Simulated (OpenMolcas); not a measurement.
## Multiconfigurational calculation for V⁴⁺

System: V⁴⁺, among 4 point charges of −2.5 e at 1.95 Å, tetrahedron (Td), whose field is part of the energies.
Method: state-averaged SS-CASPT2, IPEA shift 0.25, imaginary shift 0.1 hartree, closed shells 3s 3p correlated, active space 1 electron in the shell 3d, basis ANO-RCC-VDZP, DKH2 scalar Hamiltonian, spin-orbit coupling by RASSI with atomic mean-field integrals (OpenMolcas).

**The input**
```
&GATEWAY
Coord
1

V 0.0 0.0 0.0
Basis=ANO-RCC-VDZP
Group=NoSym
NoMove
AngMom=0.0 0.0 0.0
AMFI
XField
4 Angstrom 0
1.125833 1.125833 1.125833 -2.500000
1.125833 -1.125833 -1.125833 -2.500000
-1.125833 1.125833 -1.125833 -2.500000
-1.125833 -1.125833 1.125833 -2.500000
&SEWARD
&RASSCF
FileOrb=start.orb
Symmetry=1
Spin=2
nActEl=1 0 0
Inactive=9
Ras2=5
CIRoot=5 5 1
SDav=5
CIMx=300
Iter=120 100
PrWF=0.3
OrbListing=Nothing
MaxOrb=0
>>> COPY $Project.JobIph JOB001
&RASSI
NrOfJobIphs=1 5
1 2 3 4 5
IphNames
JOB001
EJob
SpinOrbit
DIPRint=1.0
SOCoupling=1000.0
Subsets=2
Property=9
'ANGMOM' 1 'ANGMOM' 2 'ANGMOM' 3 'MLTPL  1' 1 'MLTPL  1' 2 'MLTPL  1' 3
'AMFI' 1 'AMFI' 2 'AMFI' 3
SOProperty=3
'ANGMOM' 1 'ANGMOM' 2 'ANGMOM' 3
>>> COPY JOB001 $Project.JobIph
&CASPT2
Multistate=5 1 2 3 4 5
NoMult
Frozen=5
IPEA=0.25
Imaginary=0.1
MaxIter=60
WThr=0.0 0.3 0.05
PrWF=0.5
NoMix
```

The file start.orb holds starting orbitals from an earlier step. A driver script formed the levels outside the program, from RASSI's spin-orbit matrix and the CASPT2 energies (for multi-state variants, the effective Hamiltonian), averaged over the components of each term or state. The log and the time are those of the CASPT2 step.

**The program's output (extracts)**
```
--- CASPT2 ---
Orbital specifications:
      -----------------------

      Symmetry species                           1
                                                 a
      Frozen orbitals                            5
      Inactive orbitals                          4
      Active orbitals                            5
      Secondary orbitals                        20
      Deleted orbitals                           0
      Number of basis functions                 34
Type of calculation                        SS-CASPT2
      Fock operator                              state-specific
      IPEA shift                                 0.25
      Real shift                                 0.00
      Imaginary shift                            0.10
      The input orbitals will be transformed to quasi-canonical
Reference energy:        -955.5510842666
      E2 (Non-variational):      -0.1937996982
      Shift correction:          -0.0000672285
      E2 (Variational):          -0.1938669267
      Total energy:            -955.7449511934
      Residual norm:              0.0000002770
      Reference weight:           0.96613
      Contributions to the CASPT2 correlation energy
      Active & Virtual Only:         -0.0000000000
      One Inactive Excited:          -0.0367644634
      Two Inactive Excited:          -0.1570352349
Reference energy:        -955.5510842666
      E2 (Non-variational):      -0.1937174805
      Shift correction:          -0.0000670618
      E2 (Variational):          -0.1937845422
      Total energy:            -955.7448688089
      Residual norm:              0.0000002734
      Reference weight:           0.96617
      Contributions to the CASPT2 correlation energy
      Active & Virtual Only:         -0.0000000000
      One Inactive Excited:          -0.0366795749
      Two Inactive Excited:          -0.1570379055
::    CASPT2 Root  1     Total energy:   -955.74495119
::    CASPT2 Root  2     Total energy:   -955.74486881
::    CASPT2 Root  3     Total energy:   -955.73486823
::    CASPT2 Root  4     Total energy:   -955.73442105
::    CASPT2 Root  5     Total energy:   -955.73487180
```

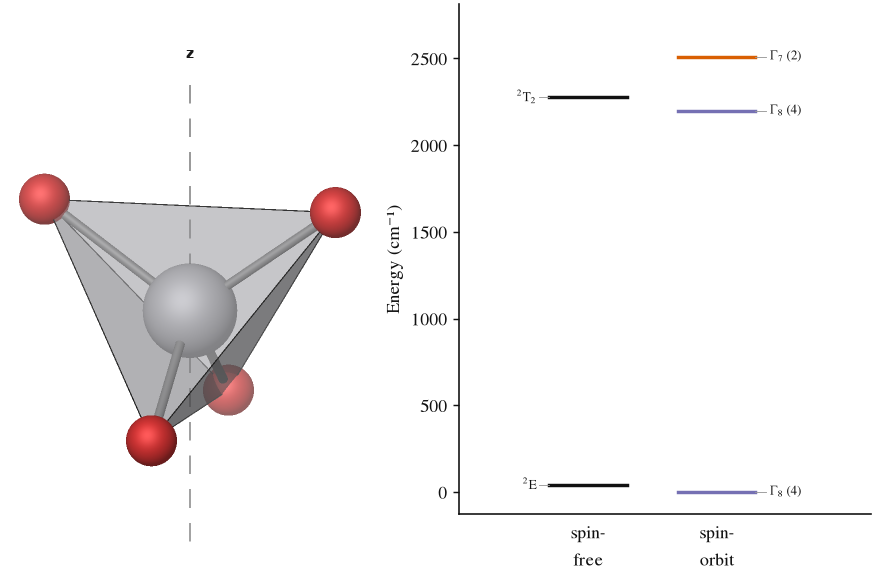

Figure 1. V⁴⁺ (3d) among 4 point charges of −2.5 e at 1.95 Å, arranged as: tetrahedron (Td), with its levels. Labels give the representation in O, Td, D4 or D3 as the site allows (double group for half-integer spin) where it could be assigned and, in brackets, the degeneracy; spin-free states, where drawn, share the zero of the spin-orbit levels. The ground level is Γ₈, 4-fold degenerate, 100 % from states of spin multiplicity 2. The next level lies at 2,200 cm⁻¹ (Γ₈). The lowest spin-free state is ²E, from the free-ion D term; of the same spin there follows at 2,240 cm⁻¹ (²T₂) above it. A ligand-field fit to the spin-free states gives |10Dq| = 2,240 cm⁻¹.

**Key numbers**

- outcome: converged
- energy of the lowest spin-free term: −955.74491 hartree
- energy of the lowest spin-orbit level: −955.74509 hartree
- CASPT2 correlation energy: −0.1938 hartree
- largest spread among components of a term: 98.9 cm⁻¹
- lowest reference weight: 0.966
- hardware: 1 CPU thread, shared host
- wall time: 0.72 s

**Remarks**

The components of ²T2, which symmetry makes degenerate, are split by 99 cm⁻¹ in CASPT2. This is an artefact; the levels of such states rest on averages and are uncertain by about as much. To bear in mind: point charges lack covalency, field too small at true ligand charges.
